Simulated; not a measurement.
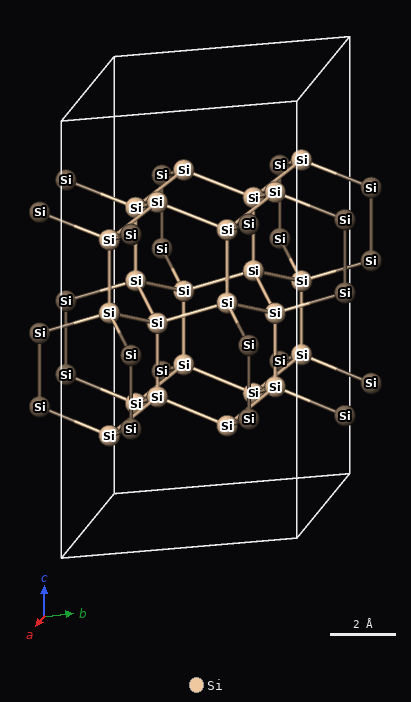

*The structure (ball-and-stick view of the 2 × 2 repeat of the cell, with the vacuum cut short, seen slightly off an axis; neighbours outside the cell are drawn fainter).*

Near neighbours in the crystal (not all of them lie inside the picture): Si has 3 Si at 2.34 to 2.35 Å; Si has 4 Si at 2.34 to 2.37 Å.

Single-point calculation of Si (part 1 of 2)

System: Si (slab, 6 atoms in the cell).
Method: DFT LDA, scalar-relativistic, plane waves, PAW, spin-polarised.

The structure derives from a Materials Project entry. It belongs to a series of runs on one base structure; here: the slab alone at its places under the adsorbate. Figures and captions count atoms from 1; the log counts them from 0 in places.

The program's output
```
Engine: dft, aarch64-unknown-linux-gnu
Pseudopotentials: kind: paw
Pseudopotential: Si, paw, valence charge 4, recommended cutoff 420 eV (normal), Si.paw
Functional definition: SPW92
  exchange = slater_x
  correlation = pw_c
Crystal: 6 atoms, lattice volume = 366.252 Å³
Basis set: ecut = 420 eV, 7141 PW (Γ)
Bands: 19, of which v1, the nominal top of the filled ones, is band 12 counted from 1 (11 counted from 0)
Symmetry: 6 space group operations
k-points: 12 of 81 (time reversal used)
Non-local potential: Si, projectors of the file, l = 0: 2, l = 1: 2, l = 2: 2
PAW form: soft (Blöchl's): semilocal exchange-correlation on the pseudo side does not see the compensation charge
PAW frozen core: Si, regenerated for the run's functional, and the local potential with it (the file was generated under x = pbe(κ = 0.804, μ = 0.2195149727645171), c = pbe(β = 0.06672455060314922))
PAW one-centre angular grid: Si, 110 points (default); XC on 64 Gauss nodes
Initial density: superposition of atomic densities (neutral atoms: chi_scale 0, normalization atom)
Starting moments: Σ|m| = 0.23 μB on 1 of 6 sites
Initial wavefunctions: pseudopotential atomic-orbital guess
Functional: x = slater, c = lda
SCF iter   1: F=—  HF=-3650.141491 eV  |F-HF|=—  |Δ(HF+E_count)|=         —  Δρ=1.27e-2 (↑1.25e-2 ↓1.27e-2)  dr2=3.49e0  dr2_m=2.92e-3  M=0.031 μB ∫|m|=0.153 μB  β_m=0.30  ethr=3.10e-3  p=-0.000 e·Å  D=-4.10e-9 V/Å  ΔV_dip=0.00 eV  dr2_dipole=1.55e-2  V_vac-E_F(+/−)=6.42/6.42 eV  ⟨swp⟩=9.8  Hψ=3512  notcnv=0
efield: sawtooth ramp at fractional position 0.9495 (placed from the atoms, in the widest stretch of the axis that holds none; the zero of the levels goes with the place), width 0.0400; the density the first Hamiltonian is built on has a dipole p = -0.000 e·Å; the dipole correction subtracts the counter field D = -4.10e-9 V/Å, which shifts the + side's vacuum level by +0.00 eV against the − side's; the planar-averaged density in the ramp window peaks in size at 1.2e-8 e/Å³
preconditioner: auto → LDOS  [metal: Δε(μ)=0.057 eV  Ē_g=7.805 eV  σ=0.100 eV  W_gap=0.31  n_scr=14 (ndim 8)  ℏωp=9.5 eV  f_vac=0.589  D(μ)=1.17/eV (n_scr^D=6)]
spin=Collinear: LDOS preconditioning applied to the charge; magnetization (m = ρ↑ − ρ↓) channel mixes plain (no charge-response kernel on spin).
SCF iter   2: F=—  HF=-3649.573723 eV  |F-HF|=—  |Δ(HF+E_count)|=   5.68e-1  Δρ=8.44e-3 (↑8.31e-3 ↓8.44e-3)  dr2=1.51e0  dr2_m=1.59e-3  M=0.029 μB ∫|m|=0.155 μB  β_m=0.30  ethr=3.10e-3  p=0.001 e·Å  D=6.07e-4 V/Å  ΔV_dip=-0.02 eV  dr2_dipole=3.29e-4  V_vac-E_F(+/−)=5.91/5.93 eV  ⟨swp⟩=2.0  Hψ=746  notcnv=0  defer=22  κ⁻¹=1.0e0(r=1)
SCF iter   3: F=—  HF=-3649.200382 eV  |F-HF|=—  |Δ(HF+E_count)|=   3.73e-1  Δρ=1.55e-3 (↑1.55e-3 ↓1.43e-3)  dr2=3.42e-2  dr2_m=8.20e-4  M=0.038 μB ∫|m|=0.154 μB  β_m=0.30  ethr=3.10e-3  p=0.001 e·Å  D=3.63e-4 V/Å  ΔV_dip=-0.01 eV  dr2_dipole=2.93e-4  V_vac-E_F(+/−)=4.95/4.96 eV  ⟨swp⟩=3.4  Hψ=929  notcnv=0  defer=22  κ⁻¹=1.6e-2(r=2)
SCF iter   4: F=—  HF=-3649.194996 eV  |F-HF|=—  |Δ(HF+E_count)|=   5.39e-3  Δρ=1.03e-3 (↑1.03e-3 ↓9.99e-4)  dr2=1.31e-2  dr2_m=4.73e-4  M=0.032 μB ∫|m|=0.160 μB  β_m=0.30  ethr=1.43e-4  p=0.002 e·Å  D=7.83e-4 V/Å  ΔV_dip=-0.02 eV  dr2_dipole=1.64e-4  V_vac-E_F(+/−)=4.98/5.00 eV  ⟨swp⟩=1.5  Hψ=726  notcnv=0  defer=38  κ⁻¹=2.1e-3(r=3)
SCF iter   5: F=—  HF=-3649.193603 eV  |F-HF|=—  |Δ(HF+E_count)|=   1.39e-3  Δρ=3.75e-4 (↑3.21e-4 ↓3.75e-4)  dr2=8.16e-4  dr2_m=2.75e-4  M=0.029 μB ∫|m|=0.164 μB  β_m=0.30  ethr=5.46e-5  p=0.003 e·Å  D=1.58e-3 V/Å  ΔV_dip=-0.05 eV  dr2_dipole=7.23e-6  V_vac-E_F(+/−)=4.91/4.95 eV  ⟨swp⟩=2.5  Hψ=703  notcnv=0  defer=38  κ⁻¹=4.2e-5(r=4)
SCF iter   6: F=—  HF=-3649.193864 eV  |F-HF|=—  |Δ(HF+E_count)|=   2.62e-4  Δρ=2.51e-4 (↑2.27e-4 ↓2.51e-4)  dr2=3.71e-4  dr2_m=1.70e-4  M=0.025 μB ∫|m|=0.169 μB  β_m=0.30  ethr=3.40e-6  p=0.003 e·Å  D=1.71e-3 V/Å  ΔV_dip=-0.05 eV  dr2_dipole=8.78e-5  V_vac-E_F(+/−)=4.89/4.94 eV  ⟨swp⟩=2.8  Hψ=716  notcnv=0  defer=38  κ⁻¹=1.6e-5(r=5)
SCF iter   7: F=—  HF=-3649.194044 eV  |F-HF|=—  |Δ(HF+E_count)|=   1.80e-4  Δρ=1.99e-4 (↑1.91e-4 ↓1.99e-4)  dr2=1.06e-4  dr2_m=1.09e-4  M=0.021 μB ∫|m|=0.175 μB  β_m=0.51  ethr=1.55e-6  p=0.004 e·Å  D=1.95e-3 V/Å  ΔV_dip=-0.06 eV  dr2_dipole=1.37e-6  V_vac-E_F(+/−)=4.87/4.92 eV  ⟨swp⟩=2.7  Hψ=631  notcnv=0  defer=38
Mixer restart at iter 7: flushing history
spin-set hold released at iteration 7 (site moments contracting): the magnetisation degrees of freedom join the quasi-Newton model from the next iteration; the mixer history was flushed
SCF iter   8: F=—  HF=-3649.194198 eV  |F-HF|=—  |Δ(HF+E_count)|=   1.54e-4  Δρ=1.48e-4 (↑1.32e-4 ↓1.48e-4)  dr2=4.90e-5  dr2_m=5.75e-5  M=0.017 μB ∫|m|=0.186 μB  β_m=0.63  ethr=4.40e-7  p=0.004 e·Å  D=2.01e-3 V/Å  ΔV_dip=-0.06 eV  dr2_dipole=1.02e-6  V_vac-E_F(+/−)=4.86/4.92 eV  ⟨swp⟩=2.9  Hψ=685  notcnv=0  defer=38
density mixer auto → msr1: a metal under ldos (density of states about μ 0.85 of a free-electron gas's, 14 screened modes)
SCF iter   9: F=—  HF=-3649.194427 eV  |F-HF|=—  |Δ(HF+E_count)|=   2.28e-4  Δρ=1.05e-4 (↑1.00e-4 ↓1.05e-4)  dr2=3.04e-6  dr2_m=3.49e-5  M=0.007 μB ∫|m|=0.220 μB  β_m=0.82  ethr=2.04e-7  p=0.004 e·Å  D=2.16e-3 V/Å  ΔV_dip=-0.06 eV  dr2_dipole=5.32e-9  V_vac-E_F(+/−)=4.86/4.92 eV  ⟨swp⟩=2.3  Hψ=730  notcnv=0  defer=38
SCF iter  10: F=—  HF=-3649.194577 eV  |F-HF|=—  |Δ(HF+E_count)|=   1.51e-4  Δρ=1.10e-4 (↑1.08e-4 ↓1.10e-4)  dr2=5.28e-7  dr2_m=3.98e-5  M=0.006 μB ∫|m|=0.248 μB  β_m=0.82  ethr=1.27e-8  p=0.004 e·Å  D=2.21e-3 V/Å  ΔV_dip=-0.06 eV  dr2_dipole=5.40e-10  V_vac-E_F(+/−)=4.85/4.92 eV  ⟨swp⟩=3.1  Hψ=986  notcnv=0  defer=38
SCF iter  11: F=-3649.195052 eV  HF=-3649.194952 eV  |F-HF|=1.00e-4  |Δ(HF+E_count)|=   3.75e-4  Δρ=1.29e-4 (↑1.24e-4 ↓1.29e-4)  dr2=4.70e-6  dr2_m=5.37e-5  M=0.005 μB ∫|m|=0.308 μB  β_m=0.50  ethr=4.17e-10  p=0.005 e·Å  D=2.25e-3 V/Å  ΔV_dip=-0.06 eV  dr2_dipole=1.69e-6  V_vac-E_F(+/−)=4.85/4.91 eV  ⟨swp⟩=19.4  Hψ=3884  notcnv=0
SCF iter  12: F=-3649.195524 eV  HF=-3649.195399 eV  |F-HF|=1.25e-4  |Δ(HF+E_count)|=   4.47e-4  Δρ=1.39e-4 (↑1.38e-4 ↓1.39e-4)  dr2=2.51e-6  dr2_m=6.39e-5  M=0.005 μB ∫|m|=0.369 μB  β_m=0.62  ethr=2.20e-9  p=0.005 e·Å  D=2.23e-3 V/Å  ΔV_dip=-0.06 eV  dr2_dipole=2.37e-7  V_vac-E_F(+/−)=4.85/4.91 eV  ⟨swp⟩=4.4  Hψ=1305  notcnv=0
SCF iter  13: F=-3649.196469 eV  HF=-3649.196348 eV  |F-HF|=1.21e-4  |Δ(HF+E_count)|=   9.49e-4  Δρ=1.39e-4 (↑1.35e-4 ↓1.39e-4)  dr2=3.19e-6  dr2_m=6.27e-5  M=0.006 μB ∫|m|=0.487 μB  β_m=0.76  ethr=2.20e-9  p=0.004 e·Å  D=2.13e-3 V/Å  ΔV_dip=-0.06 eV  dr2_dipole=7.16e-7  V_vac-E_F(+/−)=4.85/4.91 eV  ⟨swp⟩=5.2  Hψ=1439  notcnv=0
SCF iter  14: F=-3649.197553 eV  HF=-3649.197552 eV  |F-HF|=1.34e-6  |Δ(HF+E_count)|=   1.20e-3  Δρ=3.60e-5 (↑3.60e-5 ↓3.43e-5)  dr2=7.32e-6  dr2_m=2.92e-6  M=0.005 μB ∫|m|=0.691 μB  β_m=0.94  ethr=2.20e-9  p=0.004 e·Å  D=1.91e-3 V/Å  ΔV_dip=-0.05 eV  dr2_dipole=1.06e-7  V_vac-E_F(+/−)=4.84/4.89 eV  ⟨swp⟩=5.9  Hψ=1631  notcnv=0
SCF iter  15: F=-3649.197558 eV  HF=-3649.197555 eV  |F-HF|=2.17e-6  |Δ(HF+E_count)|=   3.30e-6  Δρ=3.89e-5 (↑3.89e-5 ↓3.70e-5)  dr2=8.48e-6  dr2_m=3.13e-6  M=0.005 μB ∫|m|=0.707 μB  β_m=0.97  ethr=2.20e-9  p=0.004 e·Å  D=1.87e-3 V/Å  ΔV_dip=-0.05 eV  dr2_dipole=1.70e-8  V_vac-E_F(+/−)=4.84/4.89 eV  ⟨swp⟩=3.8  Hψ=1081  notcnv=0
SCF iter  16: F=-3649.197559 eV  HF=-3649.197558 eV  |F-HF|=9.35e-7  |Δ(HF+E_count)|=   2.30e-6  Δρ=3.45e-5 (↑3.45e-5 ↓3.20e-5)  dr2=7.26e-6  dr2_m=2.47e-6  M=0.005 μB ∫|m|=0.704 μB  β_m=0.73  ethr=2.20e-9  p=0.004 e·Å  D=1.87e-3 V/Å  ΔV_dip=-0.05 eV  dr2_dipole=6.02e-9  V_vac-E_F(+/−)=4.84/4.89 eV  ⟨swp⟩=3.1  Hψ=902  notcnv=0
SCF iter  17: F=-3649.197559 eV  HF=-3649.197557 eV  |F-HF|=1.87e-6  |Δ(HF+E_count)|=   5.51e-7  Δρ=3.34e-5 (↑3.34e-5 ↓3.17e-5)  dr2=5.92e-6  dr2_m=2.49e-6  M=0.005 μB ∫|m|=0.704 μB  β_m=0.86  ethr=2.20e-9  p=0.004 e·Å  D=1.88e-3 V/Å  ΔV_dip=-0.05 eV  dr2_dipole=1.53e-9  V_vac-E_F(+/−)=4.84/4.89 eV  ⟨swp⟩=2.5  Hψ=687  notcnv=0
SCF iter  18: F=-3649.197524 eV  HF=-3649.197570 eV  |F-HF|=4.64e-5  |Δ(HF+E_count)|=   1.30e-5  Δρ=4.74e-5 (↑4.74e-5 ↓4.29e-5)  dr2=5.41e-5  dr2_m=1.72e-6  M=0.004 μB ∫|m|=0.702 μB  β_m=0.86  ethr=2.20e-9  p=0.004 e·Å  D=1.75e-3 V/Å  ΔV_dip=-0.05 eV  dr2_dipole=8.44e-6  V_vac-E_F(+/−)=4.84/4.89 eV  ⟨swp⟩=3.7  Hψ=1145  notcnv=0  recentre
SCF iter  19: F=-3649.197559 eV  HF=-3649.197561 eV  |F-HF|=1.57e-6  |Δ(HF+E_count)|=   9.39e-6  Δρ=6.51e-6 (↑6.51e-6 ↓6.02e-6)  dr2=1.41e-6  dr2_m=1.02e-7  M=0.004 μB ∫|m|=0.703 μB  β_m=0.92  ethr=2.20e-9  p=0.004 e·Å  D=1.86e-3 V/Å  ΔV_dip=-0.05 eV  dr2_dipole=5.49e-7  V_vac-E_F(+/−)=4.84/4.89 eV  ⟨swp⟩=3.0  Hψ=1011  notcnv=0
SCF iter  20: F=-3649.197560 eV  HF=-3649.197561 eV  |F-HF|=8.79e-7  |Δ(HF+E_count)|=   2.58e-7  Δρ=2.69e-6 (↑2.69e-6 ↓2.13e-6)  dr2=6.75e-7  dr2_m=1.25e-8  M=0.004 μB ∫|m|=0.702 μB  β_m=0.90  ethr=2.20e-9  p=0.004 e·Å  D=1.84e-3 V/Å  ΔV_dip=-0.05 eV  dr2_dipole=2.73e-7  V_vac-E_F(+/−)=4.84/4.89 eV  ⟨swp⟩=2.5  Hψ=663  notcnv=0
SCF iter  21: F=-3649.197561 eV  HF=-3649.197561 eV  |F-HF|=1.52e-7  |Δ(HF+E_count)|=   2.53e-8  Δρ=1.15e-6 (↑1.15e-6 ↓8.69e-7)  dr2=1.17e-7  dr2_m=2.26e-9  M=0.004 μB ∫|m|=0.702 μB  β_m=0.90  ethr=2.20e-9  p=0.004 e·Å  D=1.85e-3 V/Å  ΔV_dip=-0.05 eV  dr2_dipole=4.82e-8  V_vac-E_F(+/−)=4.84/4.89 eV  ⟨swp⟩=1.0  Hψ=418  notcnv=0
SCF iter  22: F=-3649.197561 eV  HF=-3649.197561 eV  |F-HF|=1.05e-8  |Δ(HF+E_count)|=   7.22e-9  Δρ=4.60e-7 (↑4.60e-7 ↓3.25e-7)  dr2=9.08e-9  dr2_m=3.87e-10  M=0.004 μB ∫|m|=0.702 μB  β_m=0.85  ethr=4.17e-10  p=0.004 e·Å  D=1.85e-3 V/Å  ΔV_dip=-0.05 eV  dr2_dipole=2.75e-9  V_vac-E_F(+/−)=4.84/4.89 eV  ⟨swp⟩=11.7  Hψ=1912  notcnv=0
SCF iter  23: F=-3649.197561 eV  HF=-3649.197561 eV  |F-HF|=1.41e-10  |Δ(HF+E_count)|=   1.10e-9  Δρ=2.05e-7 (↑2.05e-7 ↓1.99e-7)  dr2=4.67e-10  dr2_m=1.16e-10  M=0.004 μB ∫|m|=0.702 μB  β_m=0.80  ethr=3.78e-11  p=0.004 e·Å  D=1.85e-3 V/Å  ΔV_dip=-0.05 eV  dr2_dipole=2.53e-13  V_vac-E_F(+/−)=4.84/4.89 eV  ⟨swp⟩=3.0  Hψ=1077  notcnv=0
SCF iter  24: F=-3649.197561 eV  HF=-3649.197561 eV  |F-HF|=6.09e-11  |Δ(HF+E_count)|=  5.07e-10  Δρ=1.22e-7 (↑1.12e-7 ↓1.22e-7)  dr2=5.51e-11  dr2_m=4.25e-11  M=0.004 μB ∫|m|=0.702 μB  ethr=1.94e-12  p=0.004 e·Å  D=1.85e-3 V/Å  ΔV_dip=-0.05 eV  dr2_dipole=7.78e-13  V_vac-E_F(+/−)=4.84/4.89 eV  ⟨swp⟩=3.0  Hψ=979  notcnv=0
SCF 1 converged in 24 iterations: F = -3649.197561 eV  dr2 = 5.51e-11
  greatest PAW one-centre occupation: 0.680 electrons in one spin orbital (limit 2), on the Si atom at site 0 (counted from 0), in its partial waves of l = 0
```

Time and hardware: the LDA single point behind this (6 atoms in its input) took 41 s (wall time) on one thread of Arm Neoverse V1, with a peak memory of 0.5 GiB. Command: `dft run input.yaml --threads 1 --pin off --max-ram 2211MiB --backend cpu --events-out ev --progress --plain --runs-dir out`. The host was shared, and the program was a development build.
